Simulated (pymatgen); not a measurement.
# Reading strain from powder lines: CaTi₂PbO₆

CaTi₂PbO₆, orthorhombic, space group Amm2 (No. 38), with a = 3.818 Å, b = 7.665 Å and c = 8.844 Å (computed by DFT). Kinematic patterns for Co Kα₁ radiation (1.7890 Å), computed for this cell and for copies with all axes scaled by −2.0 % and +2.0 %.

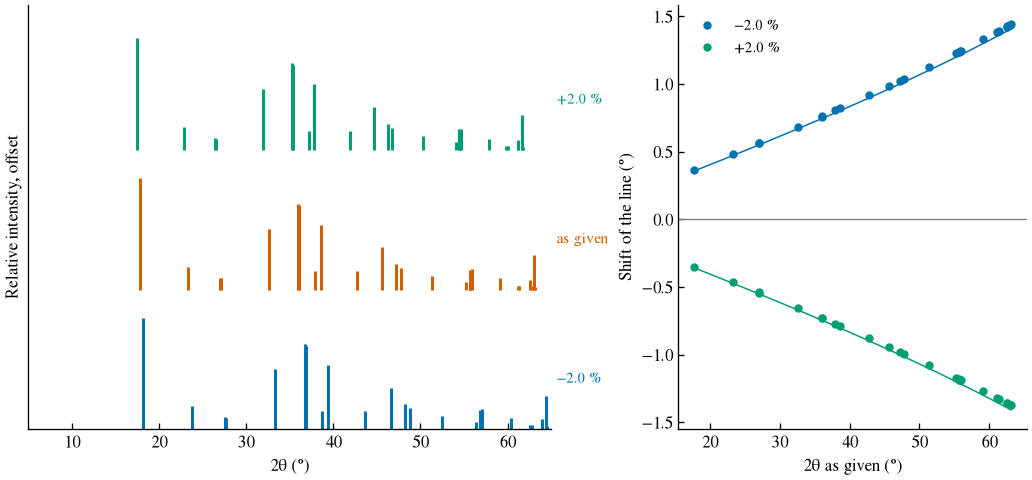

When every axis shrinks by 2.0 %, (011) at 17.77° moves by 0.36° and (220) at 63.12° by 1.44°. Differentiating Bragg's law gives Δ(2θ) = −2 tan θ · Δd/d (the curves on the right), so the same strain shifts lines at high angles most. That's why lattice constants are best taken from them. Whether CaTi₂PbO₆ takes this structure at room conditions isn't tested here.

Wall times of the underlying runs (pymatgen, X-ray powder pattern, CaTi2PbO6): 3 runs, 1.2 s each, on 1 thread of Arm Neoverse V2, shared host.
